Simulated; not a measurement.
# MnH₂O₂: crystal structure

Pyrochroite (MnH₂O₂) in the trigonal space group P3̄m1, with a = 3.361 Å and c = 4.814 Å. This is the relaxed structure, by PBE.

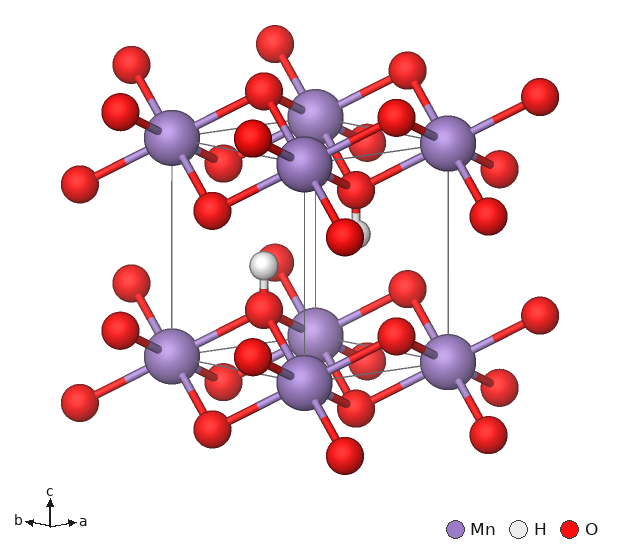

The frame is the conventional cell. Atoms beyond the cell are drawn where they complete the neighbours of those inside.

Around each Mn lie six O, at the corners of a distorted octahedron, 2.21 Å away. Each H has one O neighbour, 0.97 Å away. The MnO₆ octahedra share edges with one another. Each O is bound to one H and three Mn. The bonds drawn link the atoms into layers; none run from one layer to the next.

With 1 formula unit in a cell of 47.1 Å³ the density is 3.14 g/cm³.

The run (cell relaxation, PBE, spin-polarised, MnH2O2, 5 atoms, k-mesh 9×9×6, cutoff 420 eV) took 14 s on 8 threads of Arm Neoverse V2, shared host.
